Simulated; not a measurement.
# Infrared lines of TiO₂

Anatase (TiO₂), tetragonal, space group I4₁/amd (No. 141); a = 3.740 Å and c = 9.459 Å. The modes were computed with LDA by density-functional perturbation theory on 4 × 4 × 4 wavevectors (a plane-wave cutoff of 420 eV and 12 × 12 × 12 k-points), at the computed lattice constants. Each line is drawn with a width of 10 cm⁻¹, chosen for the plot; the lines are those of transverse modes, and the longitudinal ones of polar modes lie higher.

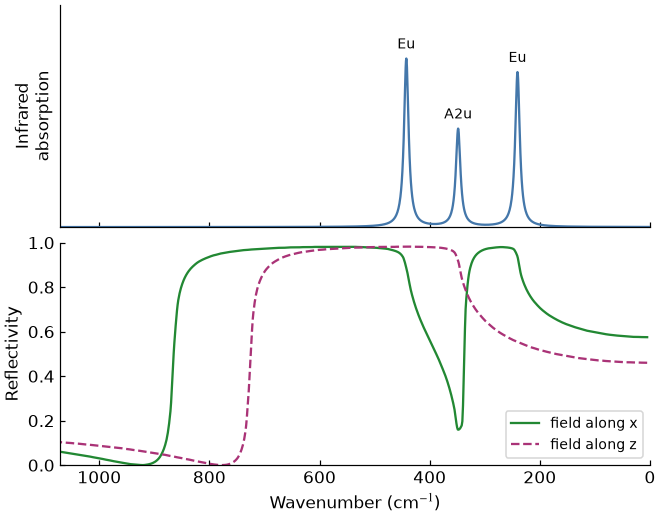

Of the 18 modes at the zone centre three are acoustic. The other 15 lie at ten frequencies. In the infrared spectrum the Eu mode at 442.4 cm⁻¹ is the strongest. With the field along x more than 80 % of the light is reflected from about 225 to 330 cm⁻¹ and from about 435 to 850 cm⁻¹: reststrahlen bands. The reflectivity treats each mode as an oscillator whose damping is assumed to be 2 % of its frequency.

The run (DFPT phonons, LDA, TiO2, 6 atoms, k-mesh 12×12×12, cutoff 420 eV, q-mesh 4×4×4) took 47 s on 1 × NVIDIA GB200 with 18 threads of Arm Neoverse V2, shared host.
